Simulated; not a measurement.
**C2 (singlet): one geometry, many settings at distance C1–C2 = 2.351 Å**

What do other methods and options give for C2 (singlet) at this geometry, and how long do they take?

Method: the settings change from run to run; program: unnamed code, Gaussian basis.

33 further runs of the same task are left out: 6 for a known fault of the program, 25 that didn't finish, 2 set aside as unsound or not needed.

## (1) The geometry

The geometry derives from a PBE0/def2-TZVP stationary point (not a proven minimum). One bond is set to the value named and the two fragments are kept rigid.

2 atoms, charge 0, spin multiplicity 1.

Atoms are counted from 1 here; the program's logs count them from 0.

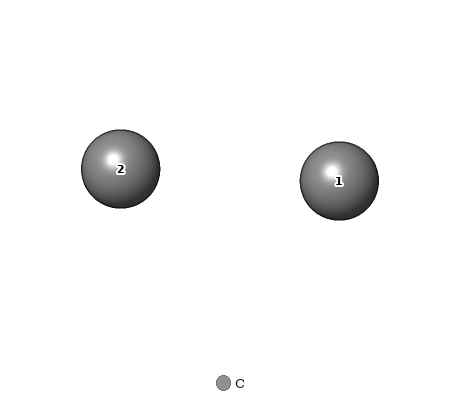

The geometry (carbon grey); atoms are numbered from 1 in the order of the file.

## (2) BCCD/def2-SVPD

File in.yaml:

```yaml
crystal:
  periodic: [false, false, false]
  atoms:
    - {symbol: C, position_ang: [0.000000, 0.000000, 0.000000]}
    - {symbol: C, position_ang: [0.000000, 0.000000, 2.351000]}
basis:
  gaussian: {orbitals: def2-SVPD}
magnetization: {spin_polarized: true, initial_magnetization: 0}
hamiltonian: {xc: {name: PBE}}
correlation: {method: bccd, electrons: all, diis_vectors: 12}
accuracy: high
```

Started as:

```
> dft run in.yaml --threads 1 --pin off --events-out ev --progress --plain --max-ram 2393MiB
```

Log, shortened:

```text
Functional definition: PBE
  name "PBE"
  cite "Perdew, Burke & Ernzerhof, Phys. Rev. Lett. 77, 3865 (1996) doi:10.1103/PhysRevLett.77.3865"
  parent pbe
[...]
796 factors; integrals over basis functions are off by at most 2.2e-9 eV
[...]
mean field -2055.97489264 eV, -75.5556837147 hartree, gradient 2.1e-8 eV, S^2 1.357236; 20 other end points of the search recorded, 0 dependent functions left out
reference -2045.58419848 eV, -75.1738327473 hartree; 6, 6 occupied and 34, 34 virtual orbitals, 796 factors
second order -6.42733595 eV of doubles, -0.90609674 eV of singles
cycle   1  -6.44004984 eV  change    9.4e-1 eV  update   2.2e-1
[...]
cycle  71  -7.68049010 eV  change   8.1e-10 eV  update   1.2e-9
WARN: the results are in doubt because among natural orbitals full CI differs from the method by -0.161 eV
Total energy: -2053.26468858 eV, -75.4560855526 hartree
In doubt: among natural orbitals full CI differs from the method by -0.161 eV
```

Run time: 40 s. Hardware: 1 thread of Arm Neoverse V1, shared host.

From the report: ⟨S²⟩ of the determinant 1.357 (pure singlet: 0.00); correlation -7.6805 eV; largest double amplitude 0.13. The determinant is far from a pure spin state, so its energy mixes those of several spin states (harmless only where they are near-degenerate, as at dissociation). The program marks this result as in doubt; its last lines say why.

## (3) CCSD(T) on UHF/x2c-TZVPPall

File in.yaml:

```yaml
crystal:
  periodic: [false, false, false]
  atoms:
    - {symbol: C, position_ang: [0.000000, 0.000000, 0.000000]}
    - {symbol: C, position_ang: [0.000000, 0.000000, 2.351000]}
basis:
  gaussian: {orbitals: x2c-TZVPPall}
magnetization: {spin_polarized: true, initial_magnetization: 0}
correlation: {method: ccsd_t, electrons: outside_noble_gas}
```

Launched as before.

Log, shortened:

```text
Functional definition: HF
  name "HF"
  cite "Fock, Z. Phys. 61, 126 (1930) doi:10.1007/BF01340294"
  parent pbe
[...]
384 factors; integrals over basis functions are off by at most 1.8e-3 eV
[...]
mean field -2052.14725050 eV, -75.4150204605 hartree, gradient 1.5e-6 eV, S^2 2.039064; 42 other end points of the search recorded, 0 dependent functions left out
determinant -2052.14725050 eV, -75.4150204605 hartree, with singles and doubles -2057.19465899 eV, -75.6005093014 hartree
determinant -2052.01641544 eV, -75.4102123607 hartree, with singles and doubles -2057.01743994 eV, -75.5939966214 hartree
determinant -2051.93831510 eV, -75.4073422264 hartree, with singles and doubles -2057.32306933 eV, -75.6052282942 hartree
determinant -2051.87700465 eV, -75.4050891087 hartree, with singles and doubles -2057.25673428 eV, -75.6027905259 hartree
[...]
determinant -2050.90867323 eV, -75.3695035853 hartree, with singles and doubles -2056.85759757 eV, -75.5881225224 hartree
determinant -2050.69293262 eV, -75.3615752643 hartree, with singles and doubles -2057.06766996 eV, -75.5958425405 hartree
determinant -2050.45863291 eV, -75.3529649085 hartree, with singles and doubles -2057.15727867 eV, -75.5991355999 hartree
2 core orbitals not correlated: weight in the atoms' cores, before any rotation towards them, 1.000 or more for the frozen orbitals, at most 0.000 for the correlated occupied ones
reference -2051.93831511 eV, -75.4073422264 hartree; 4, 4 occupied and 56, 56 virtual orbitals, 384 factors
second order -3.92749831 eV of doubles, -0.00000000 eV of singles
cycle   1  -5.31792851 eV  change    2.5e-6 eV  update   5.1e-6
[...]
cycle   4  -5.31791630 eV  change    2.7e-6 eV  update   1.8e-6
perturbative correction -0.26087668 eV, -0.0095870412 hartree
Total energy: -2057.51710809 eV, -75.6123590870 hartree
Relativity: scalar
```

Wall time 37 s (1 thread of Arm Neoverse V1, shared host).

From the report: ⟨S²⟩ of the determinant 1.799 (pure singlet: 0.00); correlation -5.5788 eV; T1 0.059; largest double amplitude 0.14. The determinant is far from a pure spin state, so its energy mixes those of several spin states (harmless only where they are near-degenerate, as at dissociation).

## (4) MP2 on UHF/aug-cc-pVDZ

File in.yaml:

```yaml
crystal:
  periodic: [false, false, false]
  atoms:
    - {symbol: C, position_ang: [0.000000, 0.000000, 0.000000]}
    - {symbol: C, position_ang: [0.000000, 0.000000, 2.351000]}
basis:
  gaussian: {orbitals: aug-cc-pVDZ}
magnetization: {spin_polarized: true, initial_magnetization: 0}
correlation: {method: mp2, electrons: outside_noble_gas}
```

The command is unchanged.

Log, shortened:

```text
Functional definition: HF
  name "HF"
  cite "Fock, Z. Phys. 61, 126 (1930) doi:10.1007/BF01340294"
  parent pbe
[...]
480 factors; integrals over basis functions are off by at most 8.5e-4 eV
[...]
mean field -2051.06255869 eV, -75.3751587719 hartree, gradient 1.7e-6 eV, S^2 2.036197; 31 other end points of the search recorded, 0 dependent functions left out
2 core orbitals not correlated: weight in the atoms' cores, before any rotation towards them, 1.000 or more for the frozen orbitals, at most 0.000 for the correlated occupied ones
reference -2051.06255869 eV, -75.3751587719 hartree; 4, 4 occupied and 40, 40 virtual orbitals, 480 factors
second order -3.08801825 eV of doubles, -0.00000000 eV of singles
Total energy: -2054.15057694 eV, -75.4886413493 hartree
```

Run time: 4.3 s. Hardware: 1 thread of Arm Neoverse V1, shared host.

From the report: ⟨S²⟩ of the determinant 2.036 (pure singlet: 0.00). The determinant is far from a pure spin state, so its energy mixes those of several spin states (harmless only where they are near-degenerate, as at dissociation).

## (5) The runs in one table

 † marks a result that the program doubts.

```csv
level,correlated,functions,energy (eV),time
BCCD/def2-SVPD (on PBE orbitals) †,all,40,-2053.2647,40 s
CCSD(T) on UHF/x2c-TZVPPall,outside noble gas,62,-2057.5171,37 s
MP2 on UHF/aug-cc-pVDZ,outside noble gas,46,-2054.1506,4.3 s
```

## (6) Results

| quantity | value |
| --- | --- |
| runs | 3 |
| quickest | MP2 on UHF/aug-cc-pVDZ, 4.3 s |
| slowest | BCCD/def2-SVPD (on PBE orbitals) †, 40 s |

Total energies in different bases, with other cores or another treatment of relativity can't be set against each other. BCCD/def2-SVPD (on PBE orbitals) † took 9 times as long as MP2 on UHF/aug-cc-pVDZ; the jobs differ in more than the method.
